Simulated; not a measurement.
# Atomic motion in the optical modes of H₂

H₂ in the orthorhombic space group Cmce; a = 5.132 Å, b = 4.608 Å and c = 4.611 Å. The arrows show how the atoms move in two of the vibrations at the zone centre; half a period later all arrows turn round. Modes computed with PBEsol by linear response (a plane-wave cutoff of 420 eV and 6 × 6 × 6 k-points), at the computed lattice constants.

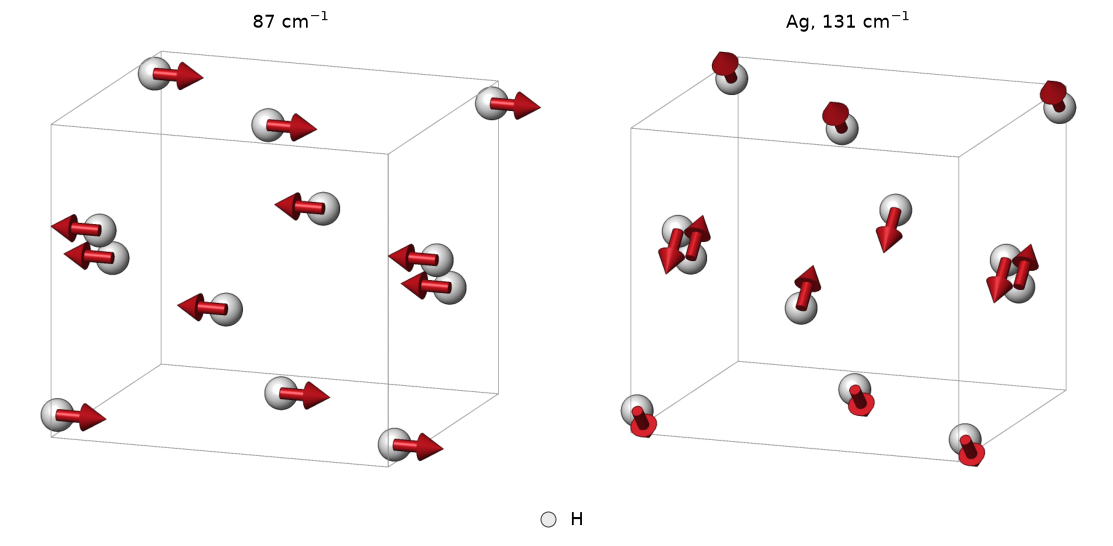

The mode at 87 cm⁻¹. The Ag mode at 131 cm⁻¹. It is seen in Raman scattering.

Away from the zone centre this structure has imaginary frequencies with PBEsol, so it isn't stable at this level.

The structure is taken as given: this run doesn't tell whether it is the form that the compound takes at room conditions.

Cost of the run (DFPT phonons and Raman tensors, PBEsol, H, 4 atoms, k-mesh 6×6×6, cutoff 420 eV): 10 s of wall time on 4 threads of Arm Neoverse V2, shared host.
